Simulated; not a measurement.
# Atoms in AuCl

AuCl, tetragonal, space group I4₁/amd (No. 141), with a = 6.851 Å and c = 8.429 Å. Cell and atoms were relaxed with PBEsol.

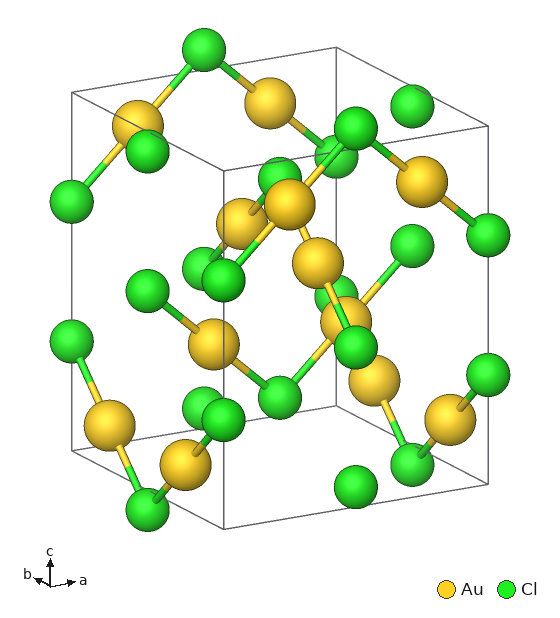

The frame is the conventional cell. Atoms beyond the cell are drawn where they complete the neighbours of those inside.

**How many Cl atoms surround each Au, and how are they arranged?** Two Cl, in a straight line, 2.29 Å away.

**And seen from Cl: to which atoms is it bound?** To two Au.

**Which formula do these two numbers give?** Each Au has 2 bonds to Cl and each Cl has 2 to Au, so there is 2/2 = 1 Cl for each Au: AuCl.

The run says nothing on whether this crystal structure is the stable one.

Measured cost: 27 s on 4 threads of Arm Neoverse V1, shared host (cell relaxation, PBEsol, AuCl, 8 atoms, k-mesh 6×6×6, cutoff 420 eV).
